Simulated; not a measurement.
Single-point calculation, with input and output: CH3AlF (charge +1)

CH3AlF, charge +1, computed with RKS PBE-D4/def2-TZVPP.

The geometry comes from this level: PBE0-D4/def2-TZVP.

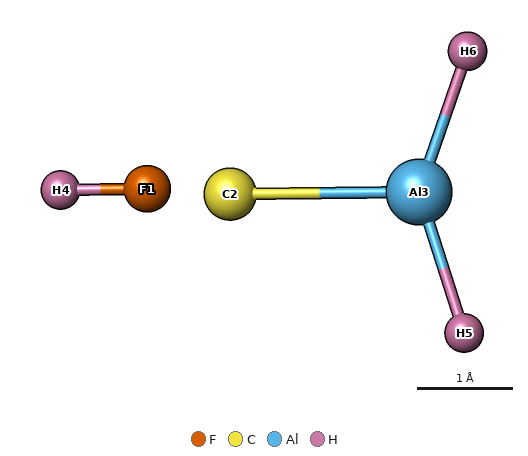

Fig. 1: The structure as given in the input (ball-and-stick view, seen on its broad side; atoms are numbered from 1 in the order of the input). Sticks mark near contacts.

### The input
```yaml
crystal:
  periodic: [false, false, false]
  atoms:
    - {symbol: F, position_ang: [0.326691, -1.530204, -0.544963]}
    - {symbol: C, position_ang: [-0.772268, -0.693583, 0.359667]}
    - {symbol: Al, position_ang: [0.004406, 1.273452, 0.277970]}
    - {symbol: H, position_ang: [0.035561, -2.432006, -0.557488]}
    - {symbol: H, position_ang: [-0.649038, 2.013178, -0.942392]}
    - {symbol: H, position_ang: [0.957699, 1.508163, 1.501708]}
basis:
  gaussian: {orbitals: def2-TZVPP}
total_charge: 1
hamiltonian: {xc: pbe, dispersion: d4}
```

Launched with:
```bash
dft run in.yaml --threads 2 --pin off --events-out ev --progress --plain --max-ram 4352MiB
```

### The program's output
```
Functional definition: PBE
  name "PBE"
  cite "Perdew, Burke & Ernzerhof, Phys. Rev. Lett. 77, 3865 (1996) doi:10.1103/PhysRevLett.77.3865"
  parent pbe
  parameter kappa = 0.804
  parameter beta = 0.06672455060314922
  exchange = pbe_x(kappa = kappa, mu = beta*pi^2/3)
  correlation = pbe_c(beta = beta)
782 factors; their error is unknown
mean field evaluation 1: about -10366.7220 eV, gradient 8.3e1 eV
mean field evaluation 2: about -10273.3903 eV, gradient 2.1e2 eV
mean field evaluation 4: about -10375.3840 eV, gradient 3.4e1 eV
mean field evaluation 8: about -10378.7621 eV, gradient 1.1e-1 eV
mean field evaluation 16: about -10378.7509 eV, gradient 9.9e-4 eV
mean field -10378.75089067 eV, -381.4120602622 hartree, gradient 4.7e-5 eV, S^2 0.000000; 0 other end points of the search recorded, 0 dependent functions left out
reference -10378.75092947 eV, -381.4120616880 hartree; 15, 15 occupied and 131, 131 virtual orbitals, 782 factors
Total energy: -10378.80793091 eV, -381.4141564521 hartree
```

### Key numbers

- outcome: converged
- total energy: −10378.8079 eV
- mean-field energy: −10378.7509 eV
- dispersion energy: −0.0570 eV
- SCF solution under orbital rotations: stable
- hardware: 2 threads of Arm Neoverse V2, 95 GiB of memory available, shared host
- wall time: 1.1 s (CPU time 2.1 s)
- peak memory: 0.13 GiB
